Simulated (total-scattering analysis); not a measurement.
# Partial pair functions of glassy 87SiO₂–13Nd₂O₃ (mol %)

597 atoms of glassy 87SiO₂–13Nd₂O₃ (mol %) at 300 K were simulated by classical molecular dynamics, Morse and Coulomb pair potential with partial charges (Pedone, Malavasi, Menziani, Cormack and Segre, J. Phys. Chem. B 110, 11780 (2006)). The density is 3.39 g/cm³. All curves are averages over 8.0 ps. How it was made: 597 atoms placed at random at 3.26 g/cm³, melted at 4000 K for 8 ps, cooled at 100 K/ps. So fast a quench leaves no time for crystals.

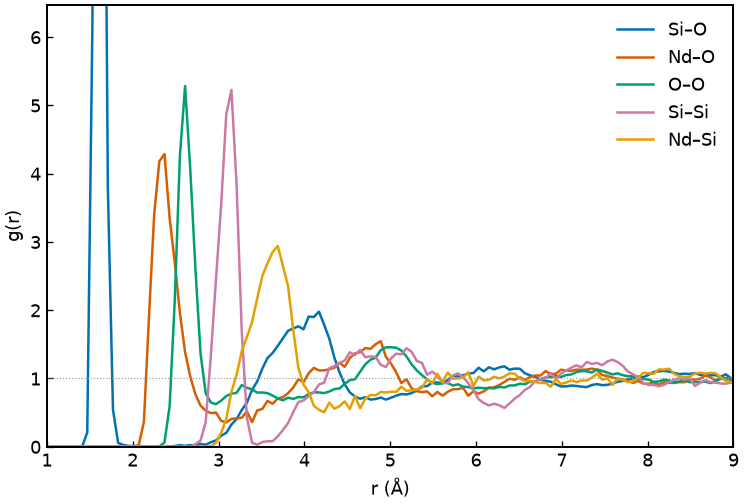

The first peak of Si–O runs out of the frame, up to g = 20. The Si–O curve has its first peak at 1.60 Å and its first minimum at 2.06 Å. Counting up to there gives 4.00 O atoms around each Si. The count from the other side follows from the composition: 4.00 × 0.266/0.653 = 1.63 Si around each O. Between this shell and the next g(r) falls nearly to zero, so the count doesn't depend on the exact end. Far out g(r) tends to 1, the average density: there is no long-range order. Nd–Nd is not drawn, to keep the plot readable. O–O, Si–Si, Nd–Si and Nd–Nd pairs mostly aren't bonded: their first peaks are distances between second neighbours. Where g is still large at the end of a shell, the count depends much on where that end is set.

| pair a–b | first peak (Å) | end of the first shell (Å) | g there | b around a | a around b |
| --- | --- | --- | --- | --- | --- |
| Si–O | 1.60 | 2.06 | 0.01 | 4.00 | 1.63 |
| Nd–O | 2.35 | 3.12 | 0.39 | 5.78 | 0.71 |
| O–O | 2.60 | 2.98 | 0.67 | 5.29 | 5.29 |
| Si–Si | 3.14 | 3.50 | 0.06 | 3.18 | 3.18 |
| Nd–Si | 3.70 | 4.24 | 0.54 | 5.75 | 1.74 |
| Nd–Nd | 3.76 | 4.98 | 0.64 | 3.48 | 3.48 |

Run time: 2.9 min on 1 thread of Intel Xeon Platinum 8259CL at 2.50GHz (Skylake/Cascade Lake), shared host (LAMMPS, dynamics of 36627 steps in all, Nd16Si53O130, 597 atoms).
